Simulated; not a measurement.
**SrTiO3: density, localisation and related maps**

Input

```
crystal:
  lattice:
    - [3.96894287142, 0.0, 0.0]
    - [0.0, 3.96894287142, 0.0]
    - [0.0, 0.0, 3.84442701663]
  atoms:
    - { symbol: Sr, position: [0.5, 0.5, 0.5] }
    - { symbol: Ti, position: [0.0, 0.0, 0.0] }
    - { symbol: O, position: [0.5, 0.0, 0.0] }
    - { symbol: O, position: [0.0, 0.5, 0.0] }
    - { symbol: O, position: [0.0, 0.0, 0.5] }
kpoints:
  mp_grid: { grid: [6, 6, 6] }
scf:
  occupations: { method: fixed }
hamiltonian:
  xc: pbesol
  pseudopotentials: { kind: paw }
relax:
  f_tol: 0.002
  max_steps: 80
  cell: { fix: [a, b, gamma] }
output:
  forces: true
  stress: true
  write_density: true
  write_potential: true
  elf: true
  volumetric_format: npy
```

Run with:

```sh
dft run input.yaml --threads 1 --pin off --max-ram 3072MiB --backend cpu --events-out ev --progress --plain --runs-dir out
```

Below, planes, directions and counts refer to the conventional cell (a = 3.97 Å, b = 3.97 Å, c = 3.85 Å, α = 90.00°, β = 90.00°, γ = 90.00°).

The fields are those of the relaxed geometry.

Space group P4/mmm; changed on purpose from its base cell (in-plane strain +0.02, out-of-plane length and atoms relaxed by PAW); computed pressure about −5 GPa in this cell; computed without spin polarisation.

Computed with an electronic-structure code, DFT, PBEsol, PAW with the program's default frozen-core files, scalar-relativistic; relaxation of cell and atoms.

In a PAW calculation such maps are meaningful between the atoms, not at the nuclei.

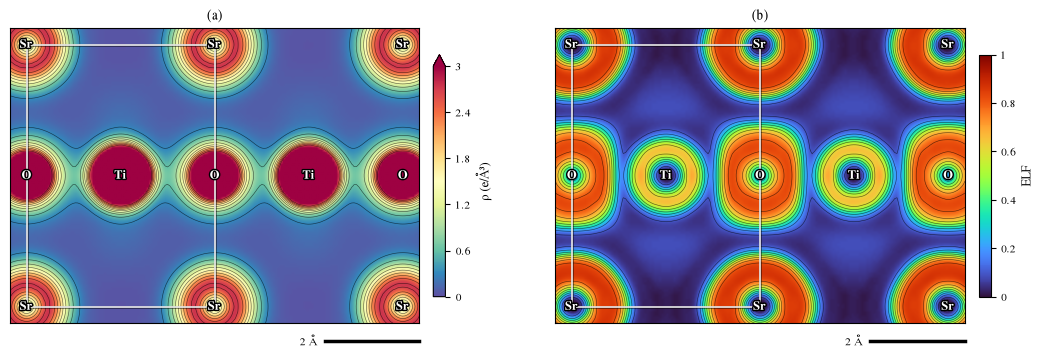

Figure 1. (a) valence electron density; (b) ELF on the (101̄) plane of the conventional cell.

Read the bonding off the picture.

The section cuts through Sr, Ti and O sites.
Sr–O (2.76 Å): ρ at the midpoint is about 0.15 e/Å³; the ELF is about 0.05 at the midpoint: a largely ionic contact.
Ti–O (1.98 Å): ρ is about 0.66 e/Å³ halfway; the ELF peaks at about 0.85 in the valence shell of O, 0.6 Å from its nucleus, and is about 0.20 at the midpoint: no shared electron pair shows on this line.
Between the atoms the lowest density in this plane is 0.03 e/Å³.
The features right at Sr and Ti lie inside the PAW spheres, where the map follows smoothed inner orbitals and isn't to be read closely.

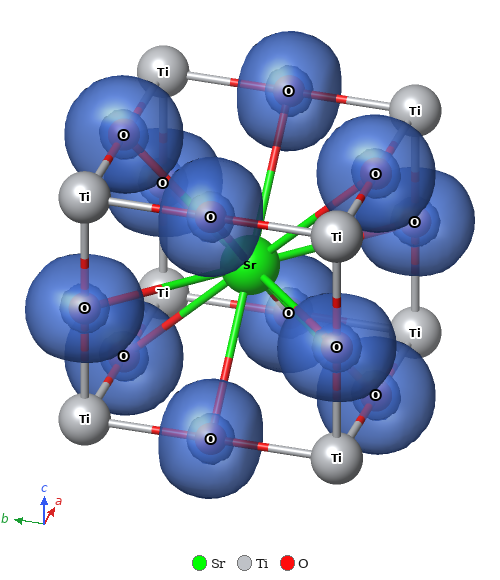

Figure 2. Isosurface of the ELF at 0.7 (blue), seen at an oblique angle. Core shells and regions of very low density are left out. Sticks mark near contacts.

What do the ELF domains correspond to?

At this value the surface marks out three regions wrapped around O (the valence shell of each), counted in one cell of 5 atoms. Any copies at cell faces, edges or corners count once. Profiles from the grid: Ti–O (1.92 Å): the ELF peaks at about 0.85 in the valence shell of O, 0.6 Å from its nucleus, and is about 0.20 at the midpoint (no localised pair shows between them).

Metal or insulator at this level of theory?

It is gapped, with a Kohn–Sham gap of 1.8 eV on the k-point mesh, an upper bound to the gap of this method.

Cost: the PBEsol relaxation behind this (5 atoms in its input) took 10 s (wall time) on one thread of Intel Xeon Platinum 8488C (Sapphire Rapids), with a peak memory of 0.43 GiB. The host was shared, and the program was a development build.
